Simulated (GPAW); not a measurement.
# How AgBr absorbs and reflects light

Aim: the dielectric function of AgBr, and the optical constants that follow from it. The cell comes from an older database entry, whose edges can differ from later determinations, mostly by under a per cent.

Method: DFT, PBE, plane-wave PAW (GPAW data sets), scalar-relativistic, RPA, optical limit, in GPAW 26.7.0.

The database entry behind the starting cell differs from later determinations by our own check (about 0.6 % short of the room-temperature cell), so it need not match the best structure at ambient conditions.

### Step 1. Starting point

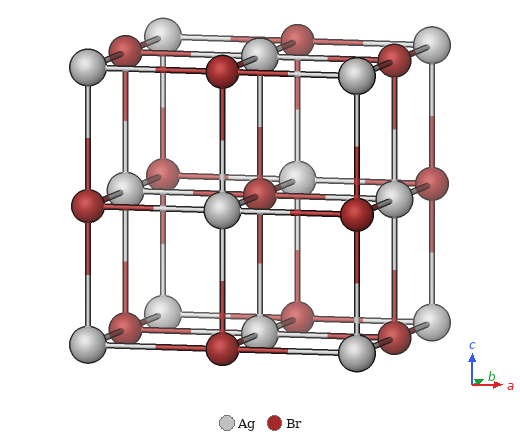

The starting structure, seen slightly off an axis (silver light grey, bromine red). This picture shows the conventional cell, with its axes. Some periodic images of atoms are drawn too.

Structure file:

```cif
data_structure
_symmetry_space_group_name_H-M 'P 1'
_symmetry_Int_Tables_number 1
_cell_length_a 4.0590
_cell_length_b 4.0590
_cell_length_c 4.0590
_cell_angle_alpha 60.000
_cell_angle_beta 60.000
_cell_angle_gamma 60.000
_cell_volume 47.29
loop_
_atom_site_label
_atom_site_type_symbol
_atom_site_fract_x
_atom_site_fract_y
_atom_site_fract_z
_atom_site_occupancy
Ag1 Ag 0.00000 0.00000 0.00000 1
Br2 Br 0.50000 0.50000 0.50000 1
```

### Step 2. Ground state

First the ground state: is it a metal or has it a gap?

This step: DFT, PBE, plane-wave PAW (GPAW data sets), scalar-relativistic, ground state (GPAW 26.7.0).

gs.py reads:

```python
from ase import Atoms
from ase.dft.bandgap import bandgap
from gpaw import GPAW, PW, FermiDirac

atoms = Atoms(['Ag', 'Br'],
              cell=[[0.000000000000, 2.870150000000, 2.870150000000],
                    [2.870150000000, 0.000000000000, 2.870150000000],
                    [2.870150000000, 2.870150000000, 0.000000000000]],
              scaled_positions=[[0.000000000000, 0.000000000000, 0.000000000000],
                                [0.500000000000, 0.500000000000, 0.500000000000]],
              pbc=[True, True, True])
atoms.calc = GPAW(mode=PW(500), xc='PBE', kpts={'size': (7, 7, 7), 'gamma': True},
                  occupations=FermiDirac(0.05), maxiter=150, txt='gs.txt')
print('energy (eV)', atoms.get_potential_energy())
print('Fermi level (eV)', atoms.calc.get_fermi_level())
print('valence electrons', atoms.calc.get_number_of_electrons())
print('gap (eV)', bandgap(atoms.calc, output=None)[0])
print('direct gap (eV)', bandgap(atoms.calc, direct=True, output=None)[0])
atoms.calc.write('gs.gpw')
```

Run with:

```sh
$ OMP_NUM_THREADS=1 python gs.py
```

nscf.py reads:

```python
from ase.dft.bandgap import bandgap
from gpaw import GPAW, FermiDirac

calc = GPAW('gs.gpw').fixed_density(kpts={'size': (10, 10, 10), 'gamma': True}, nbands=54, convergence={'bands': 48},
                                    occupations=FermiDirac(0.001), txt='nscf.txt')
print('gap (eV)', bandgap(calc, output=None)[0])
print('direct gap (eV)', bandgap(calc, direct=True, output=None)[0])
print('top band over the Fermi level (eV)', min(calc.get_eigenvalues(kpt=k)[47] for k in range(len(calc.get_ibz_k_points()))) - calc.get_fermi_level())
calc.write('full.gpw', mode='all')
```

df.py reads:

```python
from gpaw.response.df import DielectricFunction

df = DielectricFunction('full.gpw', frequencies={'type': 'nonlinear', 'domega0': 0.03, 'omega2': 8},
                        ecut=50,
                        eta=0.15,
                        nbands=48,
                        txt='df.txt')
for direction in ['x']:
    df.get_dielectric_function(xc='RPA', direction=direction, filename=f'df_{direction}.csv')
```

What does the calculation give for the electronic dielectric constant ε∞, mean over x, y and z (RPA); and main peak of Im epsilon, first axis?

At this level (PBE, RPA) AgBr has ε∞ = 5.78 and n = 2.43 at 1550 nm, and Im ε peaks at 4.4 eV. On the mesh the gap is 0.66 eV and the least direct gap 2.62 eV, so on this mesh the band edges lie at different points. Local fields change the static value along x from 6.19 to 5.78 (-7 %).

| Property | Result |
| --- | --- |
| electronic dielectric constant ε∞, mean over x, y and z (by symmetry where fewer were run) (RPA) | 5.78 |
| main peak of Im epsilon, first axis | 4.40 eV |

Distinct maxima of Im ε, read by a parabola through the highest points, lie at 4.40 eV (11), 6.29 eV (4.4) and 7.88 eV (4.1). Excitons and phonon-assisted transitions are missing; PBE gaps are as a rule too small, which pulls the onset down and ε∞ up. The sum runs over mesh points, so small or evenly spaced maxima can still be ripples of the mesh. In this version of GPAW the matrix elements of the optical limit are incomplete, which can lower ε − 1 by up to a tenth where first-row anions or d states rule, and shift it by more in d metals.

Wall times of the underlying runs (GPAW, PBE, AgBr, 2 atoms, cutoff 500 eV), all on 1 thread of Arm Neoverse V1, shared host:

| run | k-mesh | local-field cutoff | wall time |
| --- | --- | --- | --- |
| SCF | 7×7×7 | – | 8.4 s |
| states at fixed density | 10×10×10 | – | 74 s |
| dielectric function | 10×10×10 | 50 eV | 14 s |

Each time is that of one step. Some steps read the files of earlier runs, which need not all be listed here.

[Machine, clock and banner lines and Python warnings are left out of the logs.]

[Logs are printed without paths, hosts, clocks, repeated set-up lines and the standing remarks that a program may print on its own settings, such as how far it seeks lower states.]

[Hosts, paths, dates, database ids (printed as entryN), source tags and the programs' standing remarks are cut or masked in the printed files.]
